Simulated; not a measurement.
**FeSi$_{2}$: a failed or faulty run and its cure**

System: FeSi$_{2}$ (P4/mmm, 3 atoms in the cell).
Method of run 1: DFT BLYP, scalar-relativistic, plane waves, PAW.

The structure derives from an entry of the Crystallography Open Database. Text and figures count atoms from 1; the logs count them from 0 in places.

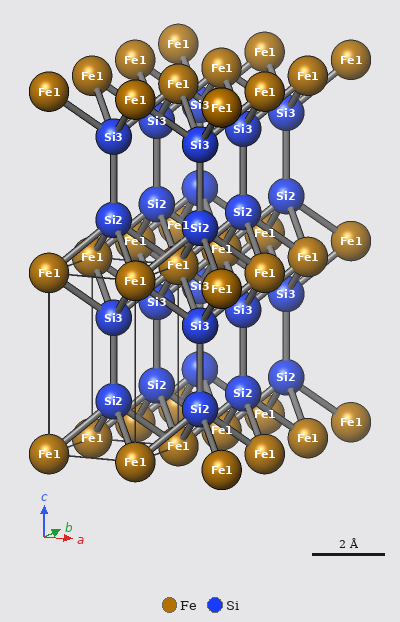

**Figure 1.** The structure (ball-and-stick view of the cell of the calculation, repeated 2 × 3 × 2, seen at an oblique angle; atoms are numbered from 1 in the order of the input). Near neighbours in the crystal (not all of them lie inside the picture): Fe has 8 Si at 2.35 Å; Si has 4 Fe at 2.35 Å and 1 Si at 2.36 Å.

## Input, run 1
```yaml
crystal:
  lattice:
    - [2.684, 0.0, 0.0]
    - [0.0, 2.684, 0.0]
    - [0.0, 0.0, 5.128]
  atoms:
    - { symbol: Fe, position: [0.0, 0.0, 0.0], spin: 0.14 }
    - { symbol: Si, position: [0.5, 0.5, 0.27] }
    - { symbol: Si, position: [0.5, 0.5, 0.73] }
basis:
  ecutwfc: "0.4 keV"
  ecutrho_ratio: 6
kpoints:
  mp_grid: { grid: [6, 6, 4] }
hamiltonian:
  xc: blyp
scf:
  occupations: { method: cold }
  lower_state_search: "off"
  max_iter: 80
  convergence: { dr2_threshold: "1e-5 eV" }
output:
  forces: true
  stress: true
  eigenvalues: true
  populations: true
magnetization:
  spin_polarized: true
```

Launched with:
```bash
dft run input.yaml --threads 1 --pin off --max-ram 1331MiB --backend cpu --events-out ev --progress --plain --runs-dir out
```

Hardware: 1 CPU thread, shared host.

## Output (run 1)
```
Error: YAML parse error: error: line 11 column 12: unknown unit factor `keV`
  --> <input>:11:12
   |
 9 |     - { symbol: Si, position: [0.5, 0.5, 0.73] }
10 | basis:
11 |   ecutwfc: "0.4 keV"
   |            ^ unknown unit factor `keV`
12 |   ecutrho_ratio: 6
13 | kpoints:
   |
```

### What went wrong, and how is the input to be mended?

The program refused the input: “YAML parse error: error: line 11 column 12: unknown unit factor `keV` --> <input>:11:12 | 9 | - { symbol: Si, position: [0.5, 0.5, 0.73] } 10 | basis: 11 | ecutwfc: "0.4 keV" | ^ unknown unit factor `keV` 12 | ecutrho_ratio: 6 13 | kpoints: |”

A run of the same system that converges differs from this input as follows (lines with − go, lines with + come):
```diff
-  ecutwfc: "0.4 keV"
+  ecutwfc: 420
```

## Output, shortened to warnings, some set-up lines, iterations and results (run 2)
```
Warning: scf.convergence.dr2_threshold = 1e-5 eV is looser than this run's default, which is 1e-7 eV or tighter. The error in the forces grows as the threshold's square root, so leave the key out unless less accurate forces are enough
Warning: output.stress: scf.convergence.dr2_threshold = 1e-5 eV is looser than the 3e-10 eV advised for a printed stress (1e-10 eV for each atom of the cell: 3). What an SCF threshold leaves in a stress goes as its square root, and in the free energy as the threshold itself, and one threshold admits the most on a small cell: of the crystals measured, under no hybrid functional and no lock of the …
Basis set: ecut = 420 eV, 741 PW (Γ), exchange–correlation on 48×48×90 points (8 copies of the dense FFT grid, shifted against one another)
Symmetry: 16 space group operations
k-points: 30 of 144
Initial density: superposition of atomic densities (chi_scale 0.1, normalization cell)
[...]
SCF iter   1: F=—  HF=-5768.975347 eV  |F-HF|=—  |Δ(HF+E_count)|=         —  Δρ=6.97e-2 (↑6.79e-2 ↓6.97e-2)  dr2=1.38e1  dr2_m=1.81e-3  M=0.105 μB ∫|m|=0.116 μB  β_m=0.30  …
SCF iter   2: F=—  HF=-5768.004117 eV  |F-HF|=—  |Δ(HF+E_count)|=   9.71e-1  S|Δr|=    0.00e0  Δρ=5.76e-2 (↑5.76e-2 ↓5.13e-2)  dr2=2.67e0  dr2_m=5.59e-3  M=0.050 μB …
SCF iter   3: F=—  HF=-5767.350393 eV  |F-HF|=—  |Δ(HF+E_count)|=   6.54e-1  S|Δr|=    0.00e0  Δρ=2.27e-2 (↑2.27e-2 ↓2.05e-2)  dr2=3.42e-1  dr2_m=1.50e-3  M=0.068 μB …
SCF iter   4: F=—  HF=-5767.292069 eV  |F-HF|=—  |Δ(HF+E_count)|=   5.83e-2  S|Δr|=    0.00e0  Δρ=9.11e-3 (↑9.11e-3 ↓8.79e-3)  dr2=6.27e-2  dr2_m=6.70e-4  M=0.071 μB …
SCF iter   5: F=—  HF=-5767.281876 eV  |F-HF|=—  |Δ(HF+E_count)|=   1.02e-2  S|Δr|=    0.00e0  Δρ=1.58e-3 (↑1.58e-3 ↓1.42e-3)  dr2=2.36e-3  dr2_m=1.80e-5  M=0.070 μB …
[... 6 lines ...]
SCF iter  12: F=-5767.281661 eV  HF=-5767.281661 eV  |F-HF|=2.40e-8  |Δ(HF+E_count)|=   1.02e-7  S|Δr|=    0.00e0  Δρ=3.45e-5 (↑3.45e-5 ↓2.39e-5)  dr2=1.60e-7  dr2_m=2.40e-7  …
SCF iter  13: F=-5767.281661 eV  HF=-5767.281661 eV  |F-HF|=5.72e-8  |Δ(HF+E_count)|=   1.64e-7  S|Δr|=    0.00e0  Δρ=2.08e-5 (↑2.08e-5 ↓1.14e-5)  dr2=9.90e-8  dr2_m=7.09e-8  …
SCF iter  14: F=-5767.281661 eV  HF=-5767.281661 eV  |F-HF|=1.01e-8  |Δ(HF+E_count)|=   9.75e-8  S|Δr|=    0.00e0  Δρ=1.22e-5 (↑1.22e-5 ↓1.04e-5)  dr2=2.49e-8  dr2_m=3.03e-8  …
SCF iter  15: F=-5767.281661 eV  HF=-5767.281661 eV  |F-HF|=9.12e-8  |Δ(HF+E_count)|=   6.85e-8  S|Δr|=    0.00e0  Δρ=9.90e-6 (↑6.24e-6 ↓9.90e-6)  dr2=9.56e-8  dr2_m=1.40e-9  …
SCF 1 converged in 15 iterations: F = -5767.281661 eV  dr2 = 9.56e-8
this state was not tested for a lower state beside it, because cold or Methfessel-Paxton smearing, or corrected tetrahedra, fill the levels in a way that the test cannot read (fill_not_monotonic; see scf.lower_state_search)
SCF converged after 15 iterations
Magnetization: 0.0663 μB (12.0332 up, 11.9668 down)
Absolute magnetization: 0.0805 μB (∫|ρ↑−ρ↓|, with the PAW one-centre terms)
Spin contamination: 0.0019 ħ² per cell (⟨S²⟩ above its minimum at these occupations)
Per-site moments (μB) at R_I (Å): [(0.06511201404512494, 0.9690620106118083), (-0.0002700008047458849, 0.9690620106118083), (-0.0002700008047458785, 0.9690620106118083)]
Free energy (F): -5767.281661 eV
Harris-Foulkes:  -5767.281661 eV  (|F-HF|=9.12e-8)
Internal energy: -5767.278220 eV  (E = F + TS)
E sigma→0 (E₀):  -5767.280514 eV
Entropy (-TS):   -0.003440 eV (-1.147 meV/atom)
Fermi energy:    14.860940 eV
Step filling:    the computed levels leave a gap of 0.0190 eV = 0.2 smearing widths at the electron count; against every level under it full and every level over it empty, smearing changes F+E_penalty+E_count by -1.487 meV and its σ→0 estimate by -0.340 meV
--- Per-component energies (eV) ---
  E_band       = -211.129810
  E_kinetic    = 449.302707
  E_local      = -3529.694928  (includes V_loc(G=0)·N_el)
  E_nonlocal   = 263.899342
  E_hartree    = 1576.721867
  E_xc         = -229.458142
  E_vxc        = -246.844013  (∫ρ·V_xc dr)
  E_paw        = -2409.983616  (= ΣΔE_a)
  E_vpaw       = -301.213245  (= ΣTr[D̂ρ^β])
  E_aug_tail   = -0.000089  (compensation charges beyond the density's cutoff)
  E_ewald      = -1888.104205
  E_core_change = 0.038845  (= ΣΔE_core)
  E_smearing   = -0.003440  (= −TS)
  E_closure    = 0.000000  (closes the sum)
  Σ components = -5767.281661   (vs F -5767.281661, Δ=0.00e0)
--- Forces (eV/Å), atoms counted from 1 ---
  atom   1  Fe    -0.00000000    -0.00000000     0.00000000
  atom   2  Si     0.00000000     0.00000000     0.65927271
  atom   3  Si     0.00000000     0.00000000    -0.65927271
  max |Σ_I F_I| component: 4.34e-18 eV/Å
--- Stress (GPa, compression-positive) ---
       12.575868       0.000000       0.000000
        0.000000      12.575868       0.000000
        0.000000       0.000000       8.077909
  P = ⅓ Tr σ = 11.0765 GPa (110.765 kbar)
--- Löwdin populations: 3 sites ---
  site symbol       q [e]    m [muB]
     0     Fe     15.8391     0.0656
     1     Si      3.9196     0.0012
     2     Si      3.9196     0.0012
  spilling = 0.013408 (of n_electrons = 24.000000)
```

## The two runs side by side

| quantity | run 1 | run 2 |
| --- | --- | --- |
| outcome | refused | converged |
| free energy per atom (eV) | – | −1922.4272 |
| gap on the mesh (eV) | – | 0.00 |
| net moment of the cell (μB) | – | 0.07 |
| absolute moment of the cell (μB) | – | 0.08 |
| pressure (GPa) | – | 11.08 |
| volume per atom (Å³) | – | 12.31 |
| largest force (eV/Å) | – | 0.659 |
| SCF iterations | – | 15 |
| irreducible k-points | – | 30 |
| plane waves at Γ | – | 741 |

Notes on run 2: Warnings of the run: the SCF threshold is loose for the printed forces; the state was not tested for a lower one; the SCF threshold is looser than advised for the printed stress. The cell is under a pressure of 11.1 GPa at this level, so it is not at its equilibrium volume.
